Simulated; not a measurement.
## Geometry relaxation of HfO$_{2}$ (part 1 of 2)

- system: HfO$_{2}$ (3 atoms in the cell)
- method: DFT PBEsol, scalar-relativistic, plane waves, PAW, no spin polarisation

The structure derives from an entry of the Crystallography Open Database. It belongs to a series of runs on one base structure; here: relaxed at 9 GPa. Figures and captions count atoms from 1; the log counts them from 0 in places.

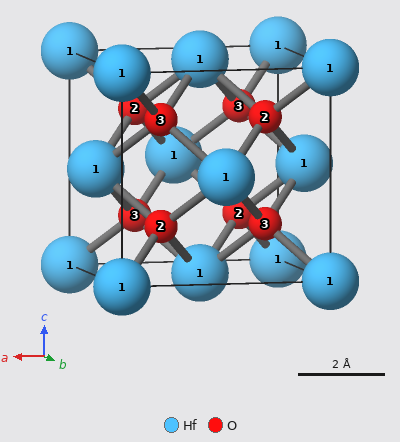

Fig. 1: The structure as given in the input (ball-and-stick view of the cell 4 times as large as that of the calculation, set on its symmetry axes, seen at an oblique angle; atoms are numbered from 1 in the order of the input). Near neighbours in the crystal (not all of them lie inside the picture): Hf has 8 O at 2.18 Å; O has 4 Hf at 2.18 Å.

## Summary

```json
{"quantity": "outcome", "value": "converged"}
{"quantity": "space group (tolerance 0.01 Å)", "value": "Fm-3m (225)"}
{"quantity": "electrons treated", "value": "38"}
{"quantity": "free energy", "value": "−16725.0457 eV"}
{"quantity": "Fermi energy", "value": "16.899 eV"}
{"quantity": "gap on the k-point mesh", "value": "3.76 eV"}
{"quantity": "pressure", "value": "8.99 GPa"}
{"quantity": "final volume", "value": "31.07 Å³"}
{"quantity": "largest force (length of the vector) at the end", "value": "under 0.001 eV/Å"}
{"quantity": "final cell", "value": "a = 3.529 Å, b = 3.529 Å, c = 3.529 Å, α = 60.00°, β = 60.00°, γ = 60.00°"}
{"quantity": "hardware", "value": "1 thread of Arm Neoverse V2, 112 GiB of memory available, shared host"}
{"quantity": "wall time", "value": "9.5 s"}
{"quantity": "peak memory", "value": "0.3 GiB"}
```

## Remarks

Spin–orbit coupling is left out, which matters for Hf. The cell was relaxed to the target pressure of the input; what is minimised is then the enthalpy E + pV.

## Input
```yaml
crystal:
  lattice:
    - [0.0, 2.5218796055, 2.5218796055]
    - [2.5218796055, 0.0, 2.5218796055]
    - [2.5218796055, 2.5218796055, 0.0]
  atoms:
    - { symbol: Hf, position: [0.0, 0.0, 0.0] }
    - { symbol: O, position: [0.25, 0.25, 0.25] }
    - { symbol: O, position: [0.75, 0.75, 0.75] }
basis:
  ecutwfc: 420
kpoints:
  mp_grid: { grid: [8, 8, 8] }
hamiltonian:
  xc: pbesol
scf:
  occupations: { method: fixed }
output:
  forces: true
  stress: true
  eigenvalues: true
relax:
  adjacent_minimum: "off"
  f_tol: 0.001
  max_steps: 60
  cell: { stress_tol: 0.02, p_target: 9.0 }
```

Launched with:
```bash
dft run input.yaml --threads 1 --pin off --max-ram 3072MiB --backend cpu --events-out ev --progress --plain --runs-dir out
```

## What the program printed
```
Engine: dft, aarch64-unknown-linux-gnu
Pseudopotentials: kind: paw
Pseudopotential: Hf, paw, valence charge 26, recommended cutoff 420 eV (normal), Hf.paw
Pseudopotential: O, paw, valence charge 6, recommended cutoff 420 eV (normal), O.paw
Functional definition: PBEsol
  exchange = pbesol_x
  correlation = pbesol_c
Crystal: 3 atoms, lattice volume = 32.078 Å³
Basis set: ecut = 420 eV, 609 PW (Γ), exchange–correlation on 48×48×48 points (8 copies of the dense FFT grid, shifted against one another)
Bands: 23, of which v1, the nominal top of the filled ones, is band 19 counted from 1 (18 counted from 0)
Symmetry: 48 space group operations
Space group: Fm-3m (ITA 225), of the structure as read, at distance tolerance 3.2e-5 Å
k-points: 29 of 512
Non-local potential: Hf, projectors of the file, l = 0: 3, l = 1: 2, l = 2: 2, l = 3: 3
Non-local potential: O, projectors of the file, l = 0: 2, l = 1: 2, l = 2: 1
PAW form: soft (Blöchl's): semilocal exchange-correlation on the pseudo side does not see the compensation charge
PAW frozen core: Hf, regenerated for the run's functional, and the local potential with it (the file was generated under x = pbe(κ = 0.804, μ = 0.2195149727645171), c = pbe(β = 0.06672455060314922))
PAW frozen core: O, regenerated for the run's functional, and the local potential with it (the file was generated under x = pbe(κ = 0.804, μ = 0.2195149727645171), c = pbe(β = 0.06672455060314922))
PAW one-centre angular grid: Hf, 590 points (default); XC on 64 Gauss nodes
PAW one-centre angular grid: O, 110 points (default); XC on 64 Gauss nodes
Initial density: superposition of atomic densities (neutral atoms: chi_scale 0, normalization atom), corrected by the library's trained network
Initial wavefunctions: pseudopotential atomic-orbital guess
Functional: x = pbesol(κ = 0.804, μ = 0.12345679012345678), c = pbesol(β = 0.046)
SCF iter   1: F=—  HF=-16725.091947 eV  |F-HF|=—  |Δ(HF+E_count)|=         —  Δρ=1.70e-2  dr2=7.28e-2  ethr=1.77e-3  ⟨swp⟩=4.0  Hψ=2191  notcnv=0  defer=56
preconditioner: auto → none  [insulator: Δε(μ)=3.492 eV  Ē_g=18.200 eV  n_scr=14 (ndim 8)  ℏωp=39.3 eV  f_vac=0.061  ε∞_Penn≈5.7]
SCF iter   2: F=—  HF=-16725.080642 eV  |F-HF|=—  |Δ(HF+E_count)|=   1.13e-2  Δρ=1.02e-2  dr2=2.73e-2  ethr=1.92e-4  ⟨swp⟩=2.0  Hψ=1389  notcnv=0  defer=58
SCF iter   3: F=—  HF=-16725.073185 eV  |F-HF|=—  |Δ(HF+E_count)|=   7.46e-3  Δρ=1.34e-3  dr2=2.36e-4  ethr=7.19e-5  ⟨swp⟩=2.0  Hψ=1124  notcnv=0  defer=58
SCF iter   4: F=—  HF=-16725.073279 eV  |F-HF|=—  |Δ(HF+E_count)|=   9.46e-5  Δρ=5.36e-4  dr2=2.79e-5  ethr=6.21e-7  ⟨swp⟩=2.6  Hψ=1219  notcnv=0  defer=57
SCF iter   5: F=—  HF=-16725.073270 eV  |F-HF|=—  |Δ(HF+E_count)|=   9.09e-6  Δρ=1.22e-4  dr2=1.45e-6  ethr=7.33e-8  ⟨swp⟩=2.6  Hψ=1222  notcnv=0
SCF iter   6: F=-16725.073272 eV  HF=-16725.073272 eV  |F-HF|=3.26e-9  |Δ(HF+E_count)|=   2.01e-6  Δρ=7.58e-6  dr2=8.66e-9  ethr=2.63e-10  ⟨swp⟩=6.9  Hψ=3312  notcnv=0
SCF 1 converged in 6 iterations: F = -16725.073272 eV  dr2 = 8.66e-9
  greatest PAW one-centre occupation: 0.999 electrons in one spin orbital (limit 2), on the Hf atom at site 0 (counted from 0), in its partial waves of l = 3
relax step   1: F+E_penalty+E_count = -16725.07327215 eV  Δ(F+E_penalty+E_count) = +0.000e0 eV  max|allowed force component| = 2.698e-18 eV/Å  Δτ_max = 0.0000 Å  P = +0.003 GPa  Ω = 32.078 Å³  (6 SCF iters, dr2 threshold 1.00e-7 eV, accepted)
Crystal: 3 atoms, lattice volume = 30.852 Å³
Initial density: handed on by an earlier stage of this run
Initial wavefunctions: those handed on with the density
iter 1 solved again at ethr=1.91e-5 eV; its pass at ethr=3.10e-3 eV (dr2=7.25e-3 eV) is discarded
SCF iter   1: F=—  HF=-16725.040541 eV  |F-HF|=—  |Δ(HF+E_count)|=         —  Δρ=5.54e-3  dr2=7.93e-3  ethr=1.91e-5  ⟨swp⟩=1.7  Hψ=3100  notcnv=0  defer=49
preconditioner: auto → none  [insulator: Δε(μ)=3.800 eV  Ē_g=18.473 eV  n_scr=14 (ndim 8)  ℏωp=40.1 eV  f_vac=0.054  ε∞_Penn≈5.7]
SCF iter   2: F=—  HF=-16725.038387 eV  |F-HF|=—  |Δ(HF+E_count)|=   2.15e-3  Δρ=2.05e-3  dr2=1.25e-3  ethr=1.91e-5  ⟨swp⟩=2.1  Hψ=1164  notcnv=0  defer=58
SCF iter   3: F=—  HF=-16725.038154 eV  |F-HF|=—  |Δ(HF+E_count)|=   2.33e-4  Δρ=1.15e-3  dr2=3.37e-4  ethr=3.28e-6  ⟨swp⟩=2.1  Hψ=1135  notcnv=0  defer=58
SCF iter   4: F=—  HF=-16725.038099 eV  |F-HF|=—  |Δ(HF+E_count)|=   5.50e-5  Δρ=2.57e-4  dr2=1.02e-5  ethr=8.87e-7  ⟨swp⟩=2.0  Hψ=1133  notcnv=0  defer=39
SCF iter   5: F=—  HF=-16725.038065 eV  |F-HF|=—  |Δ(HF+E_count)|=   3.47e-5  Δρ=1.14e-4  dr2=1.60e-6  ethr=2.69e-8  ⟨swp⟩=2.0  Hψ=1162  notcnv=0  defer=6
SCF iter   6: F=-16725.038066 eV  HF=-16725.038066 eV  |F-HF|=1.77e-8  |Δ(HF+E_count)|=   1.42e-6  Δρ=1.36e-5  dr2=2.10e-8  ethr=7.89e-10  ⟨swp⟩=6.7  Hψ=3396  notcnv=0
SCF 2 converged in 6 iterations: F = -16725.038066 eV  dr2 = 2.10e-8
relax step   2: F+E_penalty+E_count = -16725.03806596 eV  Δ(F+E_penalty+E_count) = +3.521e-2 eV  max|allowed force component| = 1.002e-17 eV/Å  Δτ_max = 0.0000 Å  P = +11.547 GPa  Ω = 30.852 Å³  energy of the carried Pulay correction = +7.569e-3 eV  (6 SCF iters, dr2 threshold 3.00e-7 eV, accepted)
Crystal: 3 atoms, lattice volume = 31.115 Å³
iter 1 solved again at ethr=1.39e-6 eV; its pass at ethr=3.10e-3 eV (dr2=5.27e-4 eV) is discarded
SCF iter   1: F=—  HF=-16725.053281 eV  |F-HF|=—  |Δ(HF+E_count)|=         —  Δρ=1.24e-3  dr2=4.00e-4  ethr=1.39e-6  ⟨swp⟩=2.0  Hψ=3011  notcnv=0  defer=57
preconditioner: auto → none  [insulator: Δε(μ)=3.752 eV  Ē_g=18.402 eV  n_scr=14 (ndim 8)  ℏωp=39.9 eV  f_vac=0.061  ε∞_Penn≈5.7]
SCF iter   2: F=—  HF=-16725.053175 eV  |F-HF|=—  |Δ(HF+E_count)|=   1.06e-4  Δρ=4.64e-4  dr2=6.51e-5  ethr=1.05e-6  ⟨swp⟩=2.0  Hψ=1137  notcnv=0  defer=43
SCF iter   3: F=—  HF=-16725.053132 eV  |F-HF|=—  |Δ(HF+E_count)|=   4.30e-5  Δρ=2.59e-4  dr2=1.72e-5  ethr=1.71e-7  ⟨swp⟩=2.0  Hψ=1063  notcnv=0  defer=3
SCF iter   4: F=—  HF=-16725.053129 eV  |F-HF|=—  |Δ(HF+E_count)|=   2.90e-6  Δρ=5.72e-5  dr2=5.11e-7  ethr=4.53e-8  ⟨swp⟩=2.0  Hψ=1102  notcnv=0  defer=3
SCF iter   5: F=-16725.053129 eV  HF=-16725.053129 eV  |F-HF|=5.81e-8  |Δ(HF+E_count)|=   4.05e-8  Δρ=2.52e-5  dr2=8.01e-8  ethr=7.89e-10  ⟨swp⟩=6.6  Hψ=3261  notcnv=0
SCF 3 converged in 5 iterations: F = -16725.053129 eV  dr2 = 8.01e-8
relax step   3: F+E_penalty+E_count = -16725.05312933 eV  Δ(F+E_penalty+E_count) = -1.506e-2 eV  max|allowed force component| = 8.674e-18 eV/Å  Δτ_max = 0.0000 Å  P = +8.888 GPa  Ω = 31.115 Å³  energy of the carried Pulay correction = +5.924e-3 eV  (5 SCF iters, dr2 threshold 3.00e-7 eV, accepted)
Crystal: 3 atoms, lattice volume = 31.103 Å³
iter 1 solved again at ethr=2.59e-9 eV; its pass at ethr=3.10e-3 eV (dr2=9.82e-7 eV) is discarded
SCF iter   1: F=—  HF=-16725.052609 eV  |F-HF|=—  |Δ(HF+E_count)|=         —  Δρ=6.23e-5  dr2=7.40e-7  ethr=2.59e-9  ⟨swp⟩=2.0  Hψ=2968  notcnv=0
preconditioner: auto → none  [insulator: Δε(μ)=3.758 eV  Ē_g=18.409 eV  n_scr=14 (ndim 8)  ℏωp=39.9 eV  f_vac=0.061  ε∞_Penn≈5.7]
SCF iter   2: F=—  HF=-16725.052578 eV  |F-HF|=—  |Δ(HF+E_count)|=   3.12e-5  Δρ=1.80e-5  dr2=1.15e-7  ethr=1.95e-9  ⟨swp⟩=2.0  Hψ=1189  notcnv=0
SCF iter   3: F=-16725.052577 eV  HF=-16725.052577 eV  |F-HF|=1.96e-8  |Δ(HF+E_count)|=   3.61e-8  Δρ=1.18e-5  dr2=2.35e-8  ethr=8.25e-11  ⟨swp⟩=5.7  Hψ=3007  notcnv=0
SCF 4 converged in 3 iterations: F = -16725.052577 eV  dr2 = 2.35e-8
relax step   4: F+E_penalty+E_count = -16725.05257745 eV  Δ(F+E_penalty+E_count) = +5.519e-4 eV  max|allowed force component| = 1.715e-17 eV/Å  Δτ_max = 0.0000 Å  P = +8.999 GPa  Ω = 31.103 Å³  energy of the carried Pulay correction = +5.994e-3 eV  (3 SCF iters, dr2 threshold 3.13e-8 eV, accepted)
Initial wavefunctions: pseudopotential atomic-orbital guess (no wavefunctions were taken with the density)
iter 1 solved again at ethr=2.66e-8 eV; its pass at ethr=3.10e-3 eV (dr2=1.01e-5 eV) is discarded
SCF iter   1: F=—  HF=-16725.047766 eV  |F-HF|=—  |Δ(HF+E_count)|=         —  Δρ=2.88e-4  dr2=3.46e-6  ethr=2.66e-8  ⟨swp⟩=3.5  Hψ=4192  notcnv=0  defer=58
preconditioner: auto → none  [insulator: Δε(μ)=3.756 eV  Ē_g=18.409 eV  n_scr=14 (ndim 8)  ℏωp=39.9 eV  f_vac=0.061  ε∞_Penn≈5.7]
SCF iter   2: F=—  HF=-16725.047738 eV  |F-HF|=—  |Δ(HF+E_count)|=   2.80e-5  Δρ=1.40e-4  dr2=1.61e-6  ethr=9.10e-9  ⟨swp⟩=2.0  Hψ=1136  notcnv=0  defer=55
SCF iter   3: F=—  HF=-16725.047739 eV  |F-HF|=—  |Δ(HF+E_count)|=   6.35e-7  Δρ=7.23e-5  dr2=4.28e-7  ethr=4.23e-9  ⟨swp⟩=2.0  Hψ=1093  notcnv=0  defer=55
SCF iter   4: F=—  HF=-16725.047739 eV  |F-HF|=—  |Δ(HF+E_count)|=   1.10e-7  Δρ=1.25e-5  dr2=1.65e-8  ethr=1.13e-9  ⟨swp⟩=2.0  Hψ=1102  notcnv=0  defer=55
SCF iter   5: F=—  HF=-16725.047739 eV  |F-HF|=—  |Δ(HF+E_count)|=   4.67e-9  Δρ=2.97e-6  dr2=6.69e-10  ethr=4.35e-11  ⟨swp⟩=2.0  Hψ=1097  notcnv=0  defer=55
SCF iter   6: F=—  HF=-16725.047739 eV  |F-HF|=—  |Δ(HF+E_count)|=  5.68e-10  Δρ=6.00e-7  dr2=4.25e-11  ethr=1.76e-12  ⟨swp⟩=2.3  Hψ=1227  notcnv=0  defer=55
SCF iter   7: F=-16725.047739 eV  HF=-16725.047739 eV  |F-HF|=1.09e-11  |Δ(HF+E_count)|=  2.55e-11  Δρ=1.52e-7  dr2=3.78e-12  ethr=1.00e-12  ⟨swp⟩=9.0  Hψ=3744  notcnv=0
SCF 5 converged in 7 iterations: F = -16725.047739 eV  dr2 = 3.78e-12
relax step   5: F+E_penalty+E_count = -16725.04773904 eV  Δ(F+E_penalty+E_count) = +4.838e-3 eV  max|allowed force component| = 1.118e-17 eV/Å  Δτ_max = 0.0000 Å  P = +8.704 GPa  Ω = 31.103 Å³  stress off target by 2.96e-1 GPa  SCF on the basis re-selected at this cell (its energy is not comparable with the rows above)  (7 SCF iters)
basis re-selected at this cell: Δ(F+E_penalty+E_count) = +4.838e-3 eV, ΔP = -0.294 GPa vs the last step (what re-selecting the basis moved, of the pressure what is left beyond the Pulay correction that the steps carried, after the strain that the cell walked since its last selection, with what the two solves' SCF thresholds leave and, on support functions, any second-order correction that the steps lacked; it is no measure of the basis error at this ecutwfc). This SCF's stress stands 2.96e-1 GPa from its target on what of the cell is left free (relax.cell.stress_tol is 2.00e-2 GPa) and its largest allowed force component is 1.12e-17 eV/Å (relax.f_tol is 1.00e-3 eV/Å): not within both, so this SCF does not close the relaxation
Crystal: 3 atoms, lattice volume = 31.074 Å³
iter 1 solved again at ethr=1.76e-8 eV; its pass at ethr=3.10e-3 eV (dr2=6.68e-6 eV) is discarded
```
